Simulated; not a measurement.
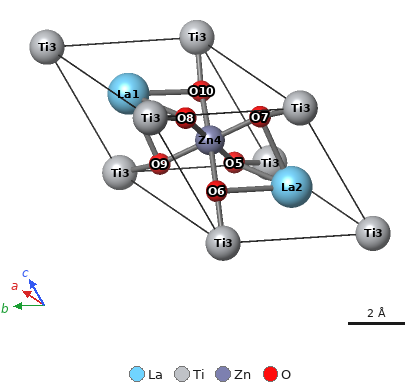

Fig. 1: The structure as given in the input (ball-and-stick view of the cell of the calculation, seen at an oblique angle; atoms are numbered from 1 in the order of the input). An atom can appear more than once, as a periodic image.

## Single-point calculation of La₂TiZnO₆

System: La₂TiZnO₆ (10 atoms in the cell).
Method: DFT PBE, scalar-relativistic, plane waves, PAW, no spin polarisation.

The structure derives from a Materials Project entry. Figures and captions count atoms from 1; the log counts them from 0 in places.

Input file:
```yaml
crystal:
  lattice:
    - [2.8356641704, 1.6371714721, 4.5322207135]
    - [-2.8356641704, 1.6371714721, 4.5322207135]
    - [0.0, -3.2743429442, 4.5322207135]
  atoms:
    - { symbol: La, position: [0.75014, 0.75014, 0.75014] }
    - { symbol: La, position: [0.24986, 0.24986, 0.24986] }
    - { symbol: Ti, position: [0.0, 0.0, 0.0] }
    - { symbol: Zn, position: [0.5, 0.5, 0.5] }
    - { symbol: O, position: [0.763073, 0.321149, 0.160698] }
    - { symbol: O, position: [0.1595327279, 0.7833204743, 0.3077205686] }
    - { symbol: O, position: [0.321149, 0.160698, 0.763073] }
    - { symbol: O, position: [0.236927, 0.678851, 0.839302] }
    - { symbol: O, position: [0.678851, 0.839302, 0.236927] }
    - { symbol: O, position: [0.839302, 0.236927, 0.678851] }
basis:
  ecutwfc: 420
  fft_grid_basis: typed
kpoints:
  mp_grid: { grid: [6, 6, 6] }
hamiltonian:
  xc: pbe
  pseudopotentials: { kind: paw }
scf:
  occupations: { method: gaussian, width: 0.05 }
output:
  forces: true
  stress: true
  eigenvalues: true
  bader: true
  write_density: true
  volumetric_format: npy
```

Hardware: 2 threads of Arm Neoverse N1, 98 GiB of memory available, shared host.

Launch command:
```bash
dft run input.yaml --threads 2 --pin off --max-ram 4096MiB --backend cpu --events-out ev --progress --plain --runs-dir out
```

Log:
```
Engine: dft, aarch64-unknown-linux-gnu
Pseudopotentials: kind: paw
Pseudopotential: La, paw, valence charge 11, recommended cutoff 420 eV (normal), La.paw
Pseudopotential: Ti, paw, valence charge 12, recommended cutoff 420 eV (normal), Ti.paw
Pseudopotential: Zn, paw, valence charge 12, recommended cutoff 420 eV (normal), Zn.paw
Pseudopotential: O, paw, valence charge 6, recommended cutoff 420 eV (normal), O.paw
Functional definition: PBE
  parameter kappa = 0.804
  parameter beta = 0.06672455060314922
  exchange = pbe_x(kappa = kappa, mu = beta*pi^2/3)
  correlation = pbe_c(beta = beta)
Crystal: 10 atoms, lattice volume = 126.244 Å³
Basis set: ecut = 420 eV, 2457 PW (Γ), exchange–correlation on 80×80×80 points (8 copies of the dense FFT grid, shifted against one another)
Bands: 51, of which v1, the nominal top of the filled ones, is band 41 counted from 1 (40 counted from 0)
Symmetry: 1 space group operations
Space group: P1 (ITA 1), of the structure as read, at distance tolerance 5.0e-5 Å
k-points: 112 of 216 (time reversal used)
Non-local potential: La, projectors of the file, l = 0: 3, l = 1: 2, l = 2: 2, l = 3: 3
Non-local potential: Ti, projectors of the file, l = 0: 3, l = 1: 2, l = 2: 3, l = 3: 1
Non-local potential: Zn, projectors of the file, l = 0: 2, l = 1: 2, l = 2: 3, l = 3: 1
Non-local potential: O, projectors of the file, l = 0: 2, l = 1: 2, l = 2: 1
PAW form: soft (Blöchl's): semilocal exchange-correlation on the pseudo side does not see the compensation charge
PAW one-centre angular grid: La, 590 points (default); XC on 64 Gauss nodes
PAW one-centre angular grid: Ti, 590 points (default); XC on 64 Gauss nodes
PAW one-centre angular grid: Zn, 590 points (default); XC on 64 Gauss nodes
PAW one-centre angular grid: O, 110 points (default); XC on 64 Gauss nodes
Initial density: superposition of atomic densities (neutral atoms: chi_scale 0, normalization atom), corrected by the library's trained network
Initial wavefunctions: pseudopotential atomic-orbital guess
Functional: x = pbe(κ = 0.804, μ = 0.2195149727645171), c = pbe(β = 0.06672455060314922)
SCF iter   1: F=—  HF=-21738.127048 eV  |F-HF|=—  |Δ(HF+E_count)|=         —  Δρ=2.55e-3  dr2=4.24e-3  ethr=1.77e-3  ⟨swp⟩=4.6  Hψ=21539  notcnv=0
preconditioner: auto → Resta (q_TF=auto, 2.539 Å⁻¹)  ε∞=7.2  [insulator: Δε(μ)=3.166 eV  Ē_g=11.063 eV  σ=0.050 eV  W_gap=1.00  n_scr=26 (ndim 8)  ℏωp=27.7 eV  f_vac=0.000  D(μ)=0.00/eV (n_scr^D=0)  ε∞_Penn≈7.2]
SCF iter   2: F=—  HF=-21738.128913 eV  |F-HF|=—  |Δ(HF+E_count)|=   1.86e-3  Δρ=1.40e-3  dr2=1.06e-3  ethr=5.17e-6  ⟨swp⟩=2.3  Hψ=11669  notcnv=0  defer=389
SCF iter   3: F=—  HF=-21738.129687 eV  |F-HF|=—  |Δ(HF+E_count)|=   7.74e-4  Δρ=7.06e-4  dr2=5.38e-4  ethr=1.30e-6  ⟨swp⟩=2.0  Hψ=9819  notcnv=0  defer=286
automatic band count: iteration 3 solves 50 bands in place of 51: the levels show a gap, and the empty bands left out lie too high to hold charge; the band table lists the bands solved (type scf.n_extra_bands for more)
SCF iter   4: F=—  HF=-21738.129766 eV  |F-HF|=—  |Δ(HF+E_count)|=   7.86e-5  Δρ=1.10e-4  dr2=1.08e-5  ethr=6.56e-7  ⟨swp⟩=2.0  Hψ=7840  notcnv=0  defer=286
SCF iter   5: F=—  HF=-21738.129765 eV  |F-HF|=—  |Δ(HF+E_count)|=   3.05e-7  Δρ=7.42e-5  dr2=4.27e-6  ethr=1.32e-8  ⟨swp⟩=2.3  Hψ=8856  notcnv=0  defer=286
SCF iter   6: F=—  HF=-21738.129765 eV  |F-HF|=—  |Δ(HF+E_count)|=   9.64e-8  Δρ=2.71e-5  dr2=8.10e-7  ethr=5.20e-9  ⟨swp⟩=2.0  Hψ=7870  notcnv=0  defer=286
SCF iter   7: F=-21738.129765 eV  HF=-21738.129765 eV  |F-HF|=3.18e-8  |Δ(HF+E_count)|=   7.21e-8  Δρ=8.23e-6  dr2=7.07e-8  ethr=1.22e-10  ⟨swp⟩=12.4  Hψ=30540  notcnv=0
SCF 1 converged in 7 iterations: F = -21738.129765 eV  dr2 = 7.07e-8
  greatest PAW one-centre occupation: 0.999 electrons in one spin orbital (limit 2), on the Ti atom at site 2 (counted from 0), in its partial waves of l = 0
SCF converged after 7 iterations
Free energy (F): -21738.129765 eV
Harris-Foulkes:  -21738.129765 eV  (|F-HF|=3.18e-8)
Internal energy: -21738.129765 eV  (E = F + TS)
E sigma→0 (E₀):  -21738.129765 eV
Fermi energy:    12.162225 eV
--- Per-component energies (eV) ---
  E_band       = -47.727736
  E_kinetic    = 1840.824207
  E_local      = -4956.143544  (includes V_loc(G=0)·N_el)
  E_nonlocal   = 1103.654255
  E_hartree    = 1959.828140
  E_xc         = -959.809658
  E_vxc        = -1039.166774  (∫ρ·V_xc dr)
  E_paw        = -14660.981575  (= ΣΔE_a)
  E_vpaw       = -916.567478  (= ΣTr[D̂ρ^β])
  E_aug_tail   = 0.014327  (compensation charges beyond the density's cutoff)
  E_ewald      = -6065.515916
  E_smearing   = -0.000000  (= −TS)
  E_closure    = -0.000000  (closes the sum)
  Σ components = -21738.129765   (vs F -21738.129765, Δ=0.00e0)
--- Forces (eV/Å), atoms counted from 1 ---
  atom   1  La    -0.05797374     0.03810000     0.01896762
  atom   2  La     0.06644113    -0.01383152    -0.12471903
  atom   3  Ti    -0.17814407     0.10894428    -0.07938264
  atom   4  Zn     0.01338929     0.01785738     0.00494277
  atom   5  O     -0.26731301     0.05901884     0.00436291
  atom   6  O      0.52027348    -0.63575004     0.32847023
  atom   7  O     -0.07911114     0.30380802     0.02559926
  atom   8  O      0.02022424     0.04976822    -0.11531068
  atom   9  O      0.05589027    -0.02668762    -0.01981634
  atom  10  O     -0.09366822     0.09880355    -0.04312969
  max |Σ_I F_I| component: 3.11e-5 eV/Å
--- Stress (GPa, compression-positive) ---
        0.350660      -0.586805       0.220639
       -0.586806       0.215558      -0.324765
        0.220639      -0.324765      -0.468189
  P = ⅓ Tr σ = 0.0327 GPa (0.327 kbar)
--- Band table (eV; the first three rows and the last of 112) ---
  k-point 0: bands = ["-45.6338", "-21.9552", "-21.9316", "-21.9205", "-19.8839", "-19.7285", "-6.5430", "-6.3218", "-6.2928", "-6.0296", "-5.9946", "-5.5361", "-3.8772", "-3.4408", "-3.2107", "-3.1305", "-3.0485", "-3.0467", "5.4546", "5.6677", "5.6724", "6.1696", "6.1754", "6.1800", "7.6076", "7.6743", "7.8267", "8.0173", "8.0603", "8.1333", "8.6678", "8.7406", "8.8610", "9.2544", "9.2758", "9.3658", "9.6610", "9.6776", "9.9748", "9.9940", "10.2710", "13.8368", "13.9631", "14.0036", "14.7929", "14.8175", "14.9047", "14.9411", "14.9547", "15.0492"]
  k-point 1: bands = ["-45.6338", "-21.9557", "-21.9318", "-21.9209", "-19.8736", "-19.7358", "-6.6954", "-6.3707", "-6.2920", "-6.1152", "-5.8469", "-5.5718", "-3.8155", "-3.5088", "-3.1020", "-3.0342", "-2.9797", "-2.9398", "5.5868", "5.7103", "5.7224", "6.1309", "6.1685", "6.1775", "7.2416", "7.4746", "7.6307", "7.7991", "7.9258", "8.0725", "8.5476", "8.8287", "8.8815", "9.1554", "9.2675", "9.4299", "9.7054", "9.7895", "9.8283", "10.1324", "10.3439", "13.8355", "13.9485", "14.0306", "14.8060", "14.8327", "14.8923", "14.9380", "15.0126", "15.0342"]
  k-point 2: bands = ["-45.6338", "-21.9569", "-21.9322", "-21.9216", "-19.8500", "-19.7534", "-6.8663", "-6.5396", "-6.3360", "-6.1475", "-5.7609", "-5.5682", "-3.6993", "-3.5576", "-2.9443", "-2.9260", "-2.7803", "-2.7329", "5.7673", "5.8173", "5.8445", "6.1159", "6.1694", "6.2145", "6.6043", "7.1775", "7.2092", "7.5224", "7.6924", "7.9835", "8.3441", "8.6305", "8.9381", "9.0691", "9.3004", "9.3698", "9.5021", "9.7440", "10.0496", "10.3931", "10.4974", "13.8047", "13.8731", "14.0921", "14.8417", "14.8598", "14.8944", "14.9347", "15.0210", "15.0355"]
  k-point 111: bands = ["-45.6338", "-21.9589", "-21.9328", "-21.9207", "-19.8342", "-19.7649", "-6.5574", "-6.3317", "-6.3158", "-6.2945", "-6.1515", "-6.1205", "-3.0836", "-3.0671", "-3.0057", "-2.9988", "-2.8723", "-2.8578", "5.8710", "5.8966", "5.9815", "6.1880", "6.1949", "6.3860", "6.5759", "6.9016", "6.9746", "7.7663", "7.8348", "7.8885", "8.4491", "8.5318", "8.5796", "9.2263", "9.2669", "9.2975", "9.3155", "9.4008", "9.4547", "10.2657", "10.2879", "13.9619", "14.0321", "14.0961", "14.9303", "14.9435", "14.9559", "15.0234", "15.0402", "15.0444"]
--- Bader charges: 10 sites ---
  site symbol  charge [e]  shift [e]
     0     La      2.0848     0.0002
     1     La      2.0826     0.0002
     2     Ti      2.2174     0.0039
     3     Zn      1.2869     0.0064
     4      O     -1.2790     0.0016
     5      O     -1.2670     0.0016
     6      O     -1.2797     0.0016
     7      O     -1.2815     0.0016
     8      O     -1.2803     0.0016
     9      O     -1.2842     0.0016
  estimated error of the sums over rays = 5.8e-4 e
```

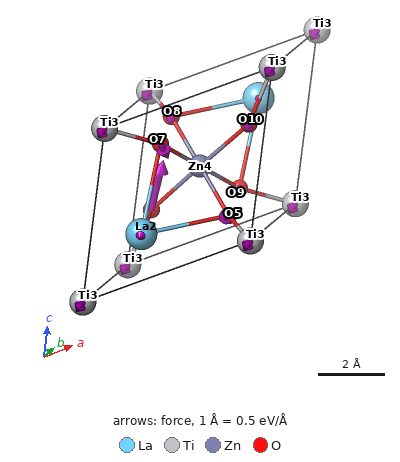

Fig. 2: Forces on the atoms as pink arrows (ball-and-stick view of the cell of the calculation, seen slightly off an axis; atoms are numbered from 1 in the order of the input); the smallest are left out. The largest act on O6 (0.88 eV/Å); O7 (0.31 eV/Å); O5 (0.27 eV/Å). The geometry is not a stationary point of this energy.

Results in brief:

```csv
quantity,value
outcome,converged
space group (tolerance 0.01 Å),P1 (1)
electrons treated,82
free energy,−21738.1298 eV
Fermi energy,12.162 eV
gap on the k-point mesh,3.14 eV
pressure,0.03 GPa
largest force (length of the vector),0.885 eV/Å
wall time,2.3 min (CPU time 4.5 min)
peak memory,0.77 GiB
```
